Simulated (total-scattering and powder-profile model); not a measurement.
# How far must one measure? G(r) of Na₃CrCl₆ and the range of Q

Na₃CrCl₆ in the trigonal space group P3̄1c, a = 6.783 Å and c = 11.974 Å (computed by DFT). G(r) was computed from the structure for X-rays, with the data cut at Q = 8 and 16 Å⁻¹.

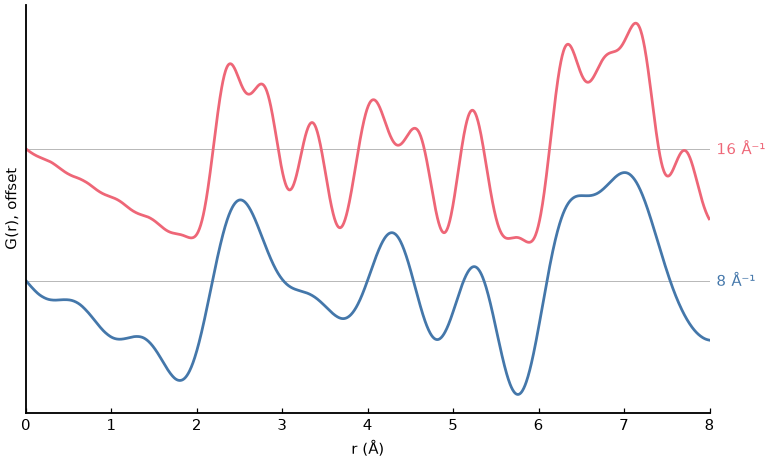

Two distances can be told apart only if they differ by about π/Q_max, which is 0.39 Å at 8 Å⁻¹ and 0.20 Å at 16 Å⁻¹. Thermal motion sets another limit: the pairs at the first distance alone give a peak about 0.38 Å wide, however far the data go. The cut also leaves ripples around every peak, with a period of about 2π/Q_max, 0.79 Å in the lowest curve. They are no distances, though they look like small peaks. The run says nothing on whether this crystal structure is the stable one.
